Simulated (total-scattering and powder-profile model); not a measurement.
# InMo₃Se₃ on a powder diffractometer, simulated

InMo₃Se₃, hexagonal, space group P6₃/m (No. 176); a = 9.751 Å and c = 4.516 Å (computed by DFT). The scan is simulated, not measured: kinematic lines for Cu Kα₁ radiation, an instrument's peak width, a background and counting noise; each point is the mean of five steps.

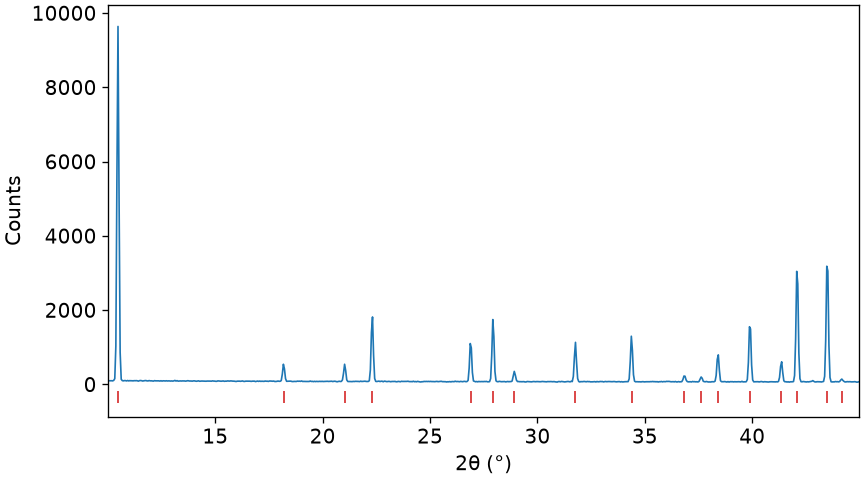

The ticks mark the lines that reach 0.4 % of the strongest; all 14 that reach 3 % of the strongest form maxima of their own. The highest peak, at 10.47°, is (100) with d = 8.444 Å.
